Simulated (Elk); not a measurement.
**Which kernel shows the exciton? All-electron spectra of NaH (Fm-3m)**

Wanted: ε₂ and ε(0) of NaH (Fm-3m) at five levels, with cost.

Method: PBE with a scissors shift, linear response and BSE, all-electron APW+lo, in Elk 11.2.3 (patched build).

**1. Starting point**

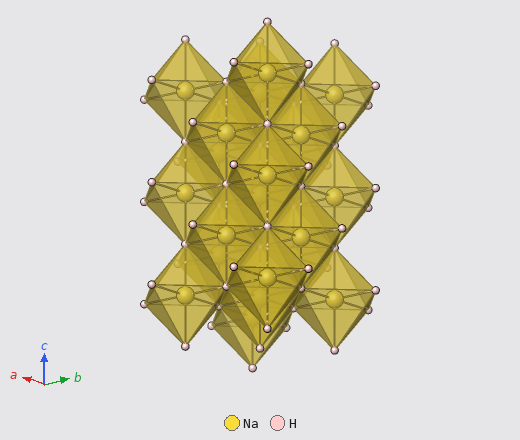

Start, viewed from a free direction; sodium yellow, hydrogen pink. 1×1×2 cells are drawn. This picture shows the conventional cell, with its axes. Some periodic images of atoms are drawn too.

As a file:

```cif
data_structure
_symmetry_space_group_name_H-M 'Fm-3m'
_symmetry_Int_Tables_number 225
_cell_length_a 4.7728
_cell_length_b 4.7728
_cell_length_c 4.7728
_cell_angle_alpha 90.000
_cell_angle_beta 90.000
_cell_angle_gamma 90.000
_cell_volume 108.73
loop_
_atom_site_label
_atom_site_type_symbol
_atom_site_symmetry_multiplicity
_atom_site_Wyckoff_symbol
_atom_site_fract_x
_atom_site_fract_y
_atom_site_fract_z
_atom_site_occupancy
Na1 Na 4 a 0.00000 0.00000 0.00000 1
H1 H 4 b 0.50000 0.00000 0.00000 1
```

The cell and positions are those that the Materials Project relaxed with its own functionals (PBE, PBE+U or r2SCAN), kept fixed.

**2. Ground state**

File elk.in:

```
tasks
  0

xctype
  20

rgkmax
  8.5

gmaxvr
  18.0

lmaxapw
  10

lmaxo
  8

nxlo
  2

lorbcnd
  .true.

autolinengy
  .true.

tshift
  .false.

ngridk
  8 8 8

swidth
  0.0005

maxscl
  80

sppath
  './'

avec
  -0.0000000000 4.5096833651 4.5096833651
  4.5096833651 -0.0000000000 4.5096833651
  4.5096833651 4.5096833651 -0.0000000000

atoms
  2
  'Na.in'
  1
  0.0000000000 0.0000000000 0.0000000000
  'H.in'
  1
  0.5000000000 0.5000000000 0.5000000000
```

The run is started by

```bash
$ OMP_NUM_THREADS=4 elk > log
```

Numbers of over 12 decimals in the logs are rounded to 6 here.

What it wrote:

```text
┌─────────────────────────┐
│ Elk code version 11.2.3 │
└─────────────────────────┘

All units are atomic (Hartree, Bohr, etc.)

┌─────────────────────────────────────────────────┐
│ Ground-state run starting from atomic densities │
└─────────────────────────────────────────────────┘

Lattice vectors :
  -0.000000000       4.509683365       4.509683365
   4.509683365      -0.000000000       4.509683365
   4.509683365       4.509683365      -0.000000000

Reciprocal lattice vectors :
 -0.6966326456      0.6966326456      0.6966326456
  0.6966326456     -0.6966326456      0.6966326456
  0.6966326456      0.6966326456     -0.6966326456

Unit cell volume      :    183.4290624
Brillouin zone volume :    1.352295052

Muffin-tin inner radius fraction :   0.1000000000E-01

Nuclei treated as point charges

Species : 1 (Na)
 parameters loaded from : Na.in
 name : sodium
 nuclear charge    :   -11.00000000
 electronic charge :    11.00000000
 atomic mass :    41907.78703
 muffin-tin radius :    2.200000000
 number of radial points in muffin-tin :    793
 inner part over the whole radius :   0.9883648912E-02
 number on inner part of muffin-tin    :    551
 approximate nuclear radius :   0.5574345702E-04
 number of mesh points to nuclear radius :    238
 atomic positions (lattice), magnetic fields (Cartesian) :
  1 :   0.00000000  0.00000000  0.00000000    0.00000000  0.00000000  0.00000000

Species : 2 (H)
 parameters loaded from : H.in
 name : hydrogen
 nuclear charge    :   -1.000000000
 electronic charge :    1.000000000
 atomic mass :    1837.362221
 muffin-tin radius :    1.400000000
 number of radial points in muffin-tin :    393
 inner part over the whole radius :   0.9705542320E-02
 number on inner part of muffin-tin    :    258
 approximate nuclear radius :   0.2766748019E-04
 number of mesh points to nuclear radius :     78
 atomic positions (lattice), magnetic fields (Cartesian) :
  1 :   0.50000000  0.50000000  0.50000000    0.00000000  0.00000000  0.00000000

Total number of atoms per unit cell :    2
Total muffin-tin volume :    56.09627842
 ratio of muffin-tin to unit cell volume :   0.3058200140

Spin treatment :
 spin-unpolarised

Number of Bravais lattice symmetries :   48
Number of crystal symmetries         :   48
Crystal has inversion symmetry
Real symmetric eigensolver will be used

k-point grid :      8     8     8
k-point offset :    0.000000000       0.000000000       0.000000000
k-point set is reduced with full crystal symmetry group
Total number of k-points :       29

Muffin-tin radius times maximum |G+k| :    8.500000000
 using average radius
Maximum |G+k| for APW functions       :    4.722222222
Maximum (1/2)|G+k|²                   :    11.14969136
Maximum |G| for potential and density :    18.00000000
Constant for pseudocharge density :   10
 order of it for each species :   17  17
[...]
│ Loop number : 1 │
└─────────────────┘

Energies :
 Fermi                       :    -0.109587
 sum of occupied eigenvalues :     -84.658128312314
 electron kinetic            :      163.04791891057
 core electron kinetic       :      112.86166308279
 Coulomb                     :     -311.39597286198
 Coulomb potential           :     -228.72490767330
 nuclear-nuclear             :     -32.337486306933
 electron-nuclear            :     -330.09443709757
 Hartree                     :      51.035950542514
 Madelung                    :     -197.03351902533
 xc potential                :     -18.981139549587
 exchange                    :     -14.351414571449
 correlation                 :    -0.413035
 electron entropic           :    -0.10171065025604E-11
 total energy                :     -163.11250326071

Difference between fixed linearisation and Fermi energies (dlefe) :  -0.4322645560E-01

Density of states at Fermi energy :   0.2000036651E-06
 (states/Hartree/unit cell)

Estimated indirect band gap :   0.1824867977
 from k-point 29 to k-point 5
Estimated direct band gap   :   0.2075991778
 at k-point 5

Charges :
 core                        :    2.000000000
 valence                     :    10.00000000
 interstitial                :    1.118629021
 muffin-tins (core leakage)
  species : 1 (Na)
   atom 1                    :    10.02789841     ( -0.9715865312E-07)
  species : 2 (H)
   atom 1                    :   0.8534725703     (   0.000000000    )
 total in muffin-tins        :    10.88137098
 total calculated charge     :    11.99999363
 total charge                :    12.00000000
 error                       :   0.6368455759E-05

[... loops left out ...]

┌──────────────────┐
│ Loop number : 18 │
└──────────────────┘

Energies :
 Fermi                       :    -0.17528376402805E-01
 sum of occupied eigenvalues :     -84.449617553662
 electron kinetic            :      163.10768821505
 core electron kinetic       :      112.82117119055
 Coulomb                     :     -311.39426316893
 Coulomb potential           :     -228.55003855009
 nuclear-nuclear             :     -32.337486306933
 electron-nuclear            :     -330.24969978550
 Hartree                     :      51.192922923494
 Madelung                    :     -197.11924389389
 xc potential                :     -19.007267218622
 exchange                    :     -14.329233602340
 correlation                 :    -0.416581
 electron entropic           :    -0.10146046192518E-11
 total energy                :     -163.03238972425

Difference between fixed linearisation and Fermi energies (dlefe) :  -0.5163767537E-01

Density of states at Fermi energy :   0.2000065653E-06
 (states/Hartree/unit cell)

Estimated indirect band gap :   0.1405423430
 from k-point 29 to k-point 5
Estimated direct band gap   :   0.1727308209
 at k-point 5

Charges :
 core                        :    2.000000000
 valence                     :    10.00000000
 interstitial                :    1.187616786
 muffin-tins (core leakage)
  species : 1 (Na)
   atom 1                    :    10.06002741     ( -0.9715865668E-07)
  species : 2 (H)
   atom 1                    :   0.7523558009     (   0.000000000    )
 total in muffin-tins        :    10.81238321
 total calculated charge     :    11.99999471
 total charge                :    12.00000000
 error                       :   0.5286440947E-05

┌──────────────────────────────┐
│ Self-consistent loop stopped │
└──────────────────────────────┘

Wrote STATE.OUT
```

Elapsed: 15 s, on 4 threads of Arm Neoverse V1, shared host; peak memory 0.14 GiB.

Gap 3.82 eV, least direct gap 4.70 eV on this mesh.

**3. TB09 potential**

elk.in, as its differences from that of step 2:

```diff
@@ -4,3 +4,3 @@
 xctype
-  20
+  100 208 12
 
@@ -18,9 +18,3 @@
 
-nxlo
-  2
-
 lorbcnd
-  .true.
-
-autolinengy
   .true.
@@ -37,3 +31,15 @@
 maxscl
-  80
+  200
+
+mixtype
+  1
+
+epspot
+  1.e-5
+
+epsengy
+  1.0
+
+beta0
+  0.05
```

The run is started by

```bash
$ OMP_NUM_THREADS=4 elk > log
```

What it wrote:

```text
┌─────────────────────────┐
│ Elk code version 11.2.3 │
└─────────────────────────┘

All units are atomic (Hartree, Bohr, etc.)

┌─────────────────────────────────────────────────┐
│ Ground-state run starting from atomic densities │
└─────────────────────────────────────────────────┘

Lattice vectors :
  -0.000000000       4.509683365       4.509683365
   4.509683365      -0.000000000       4.509683365
   4.509683365       4.509683365      -0.000000000

Reciprocal lattice vectors :
 -0.6966326456      0.6966326456      0.6966326456
[...]
valence                     :    10.00000000
 interstitial                :    1.042388421
 muffin-tins (core leakage)
  species : 1 (Na)
   atom 1                    :    10.02699654     ( -0.9715865179E-07)
  species : 2 (H)
   atom 1                    :   0.9306150427     (   0.000000000    )
 total in muffin-tins        :    10.95761158
 total calculated charge     :    11.99999126
 total charge                :    12.00000000
 error                       :   0.8742573929E-05

Tran-Blaha '09 constant c :    1.357276604

┌──────────────────────────────┐
│ Self-consistent loop stopped │
└──────────────────────────────┘

Wrote STATE.OUT
[key lines of the parts left out:]
total energy                :     -148.05548184297
```

Elapsed: 70 s, on 4 threads; peak memory 0.14 GiB.

Gap 6.76 eV, least direct gap 7.30 eV on this mesh. The shift taken is 2.595 eV.

**4. Shifted mesh for spectra**

Spectra converge faster on a mesh shifted off the symmetry points, so the states are solved again there.

elk.in, as its differences from that of step 3:

```diff
@@ -4,3 +4,3 @@
 xctype
-  100 208 12
+  20
 
@@ -18,3 +18,9 @@
 
+nxlo
+  2
+
 lorbcnd
+  .true.
+
+autolinengy
   .true.
@@ -25,3 +31,3 @@
 ngridk
-  8 8 8
+  4 4 4
 
@@ -31,15 +37,9 @@
 maxscl
-  200
+  80
 
-mixtype
-  1
+vkloff
+  0.05 0.15 0.25
 
-epspot
-  1.e-5
-
-epsengy
-  1.0
-
-beta0
-  0.05
+nempty
+  10
```

The run is started by

```bash
$ OMP_NUM_THREADS=4 elk > log
```

What it wrote:

```text
┌─────────────────────────┐
│ Elk code version 11.2.3 │
└─────────────────────────┘

All units are atomic (Hartree, Bohr, etc.)

┌─────────────────────────────────────────────────┐
│ Ground-state run starting from atomic densities │
└─────────────────────────────────────────────────┘

Lattice vectors :
  -0.000000000       4.509683365       4.509683365
   4.509683365      -0.000000000       4.509683365
   4.509683365       4.509683365      -0.000000000

Reciprocal lattice vectors :
 -0.6966326456      0.6966326456      0.6966326456
[...]
Charges :
 core                        :    2.000000000
 valence                     :    10.00000000
 interstitial                :    1.187661310
 muffin-tins (core leakage)
  species : 1 (Na)
   atom 1                    :    10.06007659     ( -0.9715865446E-07)
  species : 2 (H)
   atom 1                    :   0.7522620991     (   0.000000000    )
 total in muffin-tins        :    10.81233869
 total calculated charge     :    11.99999449
 total charge                :    12.00000000
 error                       :   0.5507457452E-05

┌──────────────────────────────┐
│ Self-consistent loop stopped │
└──────────────────────────────┘

Wrote STATE.OUT
[key lines of the parts left out:]
total energy                :     -163.03239137204
```

It took 28 s on 4 threads; peak memory 0.15 GiB.

Gap 3.92 eV, least direct gap 4.75 eV on this mesh.

**5. Independent particles**

The simplest spectrum: a sum over transitions, no local fields.

elk.in, as its differences from that of step 4:

```diff
@@ -1,3 +1,4 @@
 tasks
-  0
+  120
+  121
 
@@ -33,8 +34,2 @@
 
-swidth
-  0.0005
-
-maxscl
-  80
-
 vkloff
@@ -44,2 +39,20 @@
   10
+
+swidth
+  0.00551
+
+scissor
+  0.09537
+
+gmaxrf
+  2.5
+
+wplot
+  325 100 0
+  0.0 0.5988
+
+optcomp
+  1 1
+  2 2
+  3 3
```

The run is started by

```bash
$ OMP_NUM_THREADS=4 elk > log
```

What it wrote:

```text
┌─────────────────────────────────┐
│ Elk code version 11.2.3 started │
└─────────────────────────────────┘

Info(readinput): the functional depends on the density's gradient
 muffin-tin radial points multiplied by    2.00000
 (not where nrmtscf is given)

┌────────────────────┐
│ Current task : 120 │
└────────────────────┘

Info(genpmat): 1 of 64 k-points
Info(genpmat): 3 of 64 k-points
[... further progress lines ...]

Info(writepmat):
 momentum matrix elements written to file PMAT.OUT

┌────────────────────┐
│ Current task : 121 │
└────────────────────┘
Info(dielectric): 1 of 64 k-points
Info(dielectric): 2 of 64 k-points
[... further progress lines ...]

Info(dielectric):
 dielectric tensor written to EPSILON_ij.OUT
 optical conductivity written to SIGMA_ij.OUT
 for components
  i = 1, j = 1
  i = 2, j = 2
  i = 3, j = 3

┌──────────────────┐
│ Elk code stopped │
└──────────────────┘
```

The job ended after 1 s (4 threads; peak memory 0.09 GiB; 2.8 s of CPU time).

ε(0) = 2.54, tallest peak 8.53 at 8.12 eV.

**6. RPA with local fields**

Local fields come in through the Hartree kernel.

elk.in, as its differences from that of step 5:

```diff
@@ -1,4 +1,3 @@
 tasks
-  120
-  121
+  320
 
@@ -47,3 +46,3 @@
 gmaxrf
-  2.5
+  1.5
 
@@ -57,2 +56,5 @@
   3 3
+
+fxctype
+  1
```

The run is started by

```bash
$ OMP_NUM_THREADS=4 elk > log
```

What it wrote:

```text
┌─────────────────────────────────┐
│ Elk code version 11.2.3 started │
└─────────────────────────────────┘

Info(readinput): the functional depends on the density's gradient
 muffin-tin radial points multiplied by    2.00000
 (not where nrmtscf is given)

┌────────────────────┐
│ Current task : 320 │
└────────────────────┘
Info(tddftlr): 1 of 64 k-points
Info(tddftlr): 2 of 64 k-points
[... further progress lines ...]

Info(tddftlr):
 Dielectric tensor written to EPSILON_TDDFT_ij.OUT
 Inverse written to EPSINV_TDDFT_ij.OUT
 Macroscopic part written to EPSM_TDDFT_ij.OUT
 for components
  i = 1, j = 1
  i = 2, j = 2
  i = 3, j = 3

 Faraday angle parameters Δδ and Δβ written to FARADAY.OUT
 MOKE Kerr angle written to KERR_TDDFT.OUT
 Magnetic linear dichroism (MLD) spectrum written to MLD.OUT

 Note that the q-vector is zero and therefore the head of the
 tensor is a 3 × 3 matrix and the wings are 3 × ngrf matrices

┌──────────────────┐
│ Elk code stopped │
└──────────────────┘
```

The job ended after 1.9 s (4 threads; peak memory 0.1 GiB; 6.5 s of CPU time).

ε(0) = 2.37, tallest peak 6.45 at 8.22 eV.

**7. Bootstrap kernel**

The bootstrap kernel is long-ranged and tied to the screening, and can bind an exciton.

elk.in, as its differences from that of step 6:

```diff
@@ -58,3 +58,3 @@
 fxctype
-  1
+  210
```

The run is started by

```bash
$ OMP_NUM_THREADS=4 elk > log
```

What it wrote:

```text
┌─────────────────────────────────┐
│ Elk code version 11.2.3 started │
└─────────────────────────────────┘

Info(readinput): the functional depends on the density's gradient
 muffin-tin radial points multiplied by    2.00000
 (not where nrmtscf is given)

┌────────────────────┐
│ Current task : 320 │
└────────────────────┘
Info(tddftlr): 1 of 64 k-points
Info(tddftlr): 2 of 64 k-points
[... further progress lines ...]
Info(tddftlr): done 10 bootstrap iterations
 head of matrix v⁻¹⸍² f_xc v⁻¹⸍² :   0.2931123645
  multiplied by -4π gives α :   -3.683358604

Info(tddftlr):
 Dielectric tensor written to EPSILON_TDDFT_ij.OUT
 Inverse written to EPSINV_TDDFT_ij.OUT
 Macroscopic part written to EPSM_TDDFT_ij.OUT
 for components
  i = 1, j = 1
  i = 2, j = 2
  i = 3, j = 3

 Faraday angle parameters Δδ and Δβ written to FARADAY.OUT
 MOKE Kerr angle written to KERR_TDDFT.OUT
 Magnetic linear dichroism (MLD) spectrum written to MLD.OUT

 Note that the q-vector is zero and therefore the head of the
 tensor is a 3 × 3 matrix and the wings are 3 × ngrf matrices

┌──────────────────┐
│ Elk code stopped │
└──────────────────┘
```

The job ended after 2 s (4 threads; peak memory 0.1 GiB).

ε(0) = 2.89, tallest peak 24.2 at 7.07 eV.

**8. Adiabatic LDA kernel**

A local kernel lacks the 1/q² term that binds excitons in a solid.

elk.in, as its differences from that of step 7:

```diff
@@ -58,3 +58,3 @@
 fxctype
-  210
+  3
```

The run is started by

```bash
$ OMP_NUM_THREADS=4 elk > log
```

What it wrote:

```text
┌─────────────────────────────────┐
│ Elk code version 11.2.3 started │
└─────────────────────────────────┘

Info(readinput): the functional depends on the density's gradient
 muffin-tin radial points multiplied by    2.00000
 (not where nrmtscf is given)

┌────────────────────┐
│ Current task : 320 │
└────────────────────┘
Info(tddftlr): 1 of 64 k-points
Info(tddftlr): 2 of 64 k-points
[... further progress lines ...]

Info(tddftlr):
 Dielectric tensor written to EPSILON_TDDFT_ij.OUT
 Inverse written to EPSINV_TDDFT_ij.OUT
 Macroscopic part written to EPSM_TDDFT_ij.OUT
 for components
  i = 1, j = 1
  i = 2, j = 2
  i = 3, j = 3

 Faraday angle parameters Δδ and Δβ written to FARADAY.OUT
 MOKE Kerr angle written to KERR_TDDFT.OUT
 Magnetic linear dichroism (MLD) spectrum written to MLD.OUT

 Note that the q-vector is zero and therefore the head of the
 tensor is a 3 × 3 matrix and the wings are 3 × ngrf matrices

┌──────────────────┐
│ Elk code stopped │
└──────────────────┘
```

It took 2.6 s on 4 threads; peak memory 0.1 GiB; 7.2 s of CPU time.

ε(0) = 2.52, tallest peak 8.26 at 8.17 eV.

**9. Inverse dielectric matrix**

The static inverse dielectric matrix screens the electron-hole attraction in the next steps.

elk.in, as its differences from that of step 8:

```diff
@@ -1,3 +1,3 @@
 tasks
-  320
+  180
 
@@ -46,3 +46,3 @@
 gmaxrf
-  1.5
+  2.5
 
@@ -56,5 +56,2 @@
   3 3
-
-fxctype
-  3
```

The run is started by

```bash
$ OMP_NUM_THREADS=4 elk > log
```

What it wrote:

```text
┌─────────────────────────────────┐
│ Elk code version 11.2.3 started │
└─────────────────────────────────┘

Info(readinput): the functional depends on the density's gradient
 muffin-tin radial points multiplied by    2.00000
 (not where nrmtscf is given)

┌────────────────────┐
│ Current task : 180 │
└────────────────────┘

Info(epsinv): 1 of 8 q-points
Info(epsinv): 2 of 8 q-points
[... further progress lines ...]

Info(writeepsinv):
 inverse RPA dielectric function, ϵ⁻¹(G,G',q,w), written to EPSINV.OUT

┌──────────────────┐
│ Elk code stopped │
└──────────────────┘
```

Run time: 15 s. Hardware: 4 threads; peak memory 0.1 GiB; 57 s of CPU time.

**10. BSE**

Light makes an electron and a hole together. The Bethe-Salpeter equation adds their screened attraction and their exchange, in a window of bands around the gap.

elk.in, as its differences from that of step 9:

```diff
@@ -1,3 +1,5 @@
 tasks
-  180
+  185
+  186
+  187
 
@@ -57,2 +59,8 @@
 
+nvbse
+  3
+
+ncbse
+  3
+
 sppath
```

The run is started by

```bash
$ OMP_NUM_THREADS=4 elk > log
```

What it wrote:

```text
┌─────────────────────────────────┐
│ Elk code version 11.2.3 started │
└─────────────────────────────────┘

Info(readinput): the functional depends on the density's gradient
 muffin-tin radial points multiplied by    2.00000
 (not where nrmtscf is given)

┌────────────────────┐
│ Current task : 185 │
└────────────────────┘

Info(writehmlbse): setting up BSE Hamiltonian matrix
Info(hmlxbse): 1 of 64 k-points
Info(hmlxbse): 2 of 64 k-points
[... further progress lines ...]

Info(writehmlbse): BSE Hamiltonian matrix written to HMLBSE.OUT

┌────────────────────┐
│ Current task : 186 │
└────────────────────┘
Info(writeevbse): diagonalising the BSE Hamiltonian matrix

Info(writeevbse):
 BSE eigenvectors and eigenvalues written to EVBSE.OUT
 BSE eigenvalues written to EIGVAL_BSE.OUT

┌────────────────────┐
│ Current task : 187 │
└────────────────────┘

Info(dielectric_bse):
 dielectric tensor written to EPSILON_BSE_ij.OUT
 for components
  i = 1, j = 1
  i = 2, j = 2
  i = 3, j = 3

┌──────────────────┐
│ Elk code stopped │
└──────────────────┘
```

It took 25 s on 4 threads; peak memory 0.12 GiB.

ε(0) = 3.09, tallest peak 31.9 at 5.77 eV; lowest state 5.741 eV.

The ε₂, BSE has structure finer than the step of the table below, so its rows give means over 1 eV, whole bins alone (the curve runs from 0 to 16.2 eV). Peaks (eV: height): 5.8: 31.9.

Broadening 0.15 eV; scissors 2.60 eV from TB09; shifted mesh; transition window only; mean of xx, yy and zz. Limits: finite bands, cutoff and mesh; coarse k mesh; exciton not shown settled in the k mesh. Table of ε₂, BSE by photon energy; means over each step:

```
photon energy (eV)  ε₂, BSE
                 1   0.0187
                 2   0.0453
                 3   0.0987
                 4    0.265
                 5     2.02
                 6     12.4
                 7     2.19
                 8    0.784
                 9    0.473
                10    0.579
                11    0.183
                12    0.144
                13    0.244
                14    0.128
                15   0.0722
```

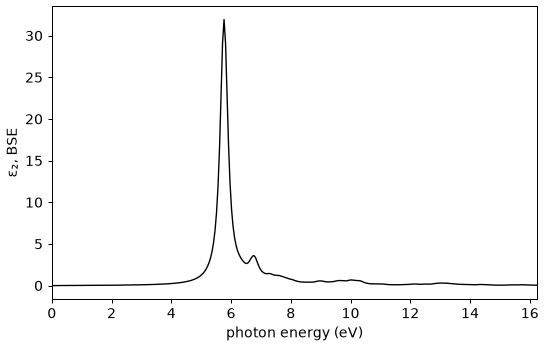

ε₂, BSE against photon energy.

(Part 1 of 2 ends here.)

[Paths, hosts, dates, memory and timing lines, banners, echoed tables and standing remarks are left out of the program output.]

[Logs are printed without paths, hosts, clocks, repeated set-up lines and the standing remarks that a program may print on its own settings, such as how far it seeks lower states.]

[Runs of the session that timed out or met a known fault of the program may be left out.]

[Hosts, paths, dates, database ids (printed as entryN), source tags and the programs' standing remarks are cut or masked in the printed files.]
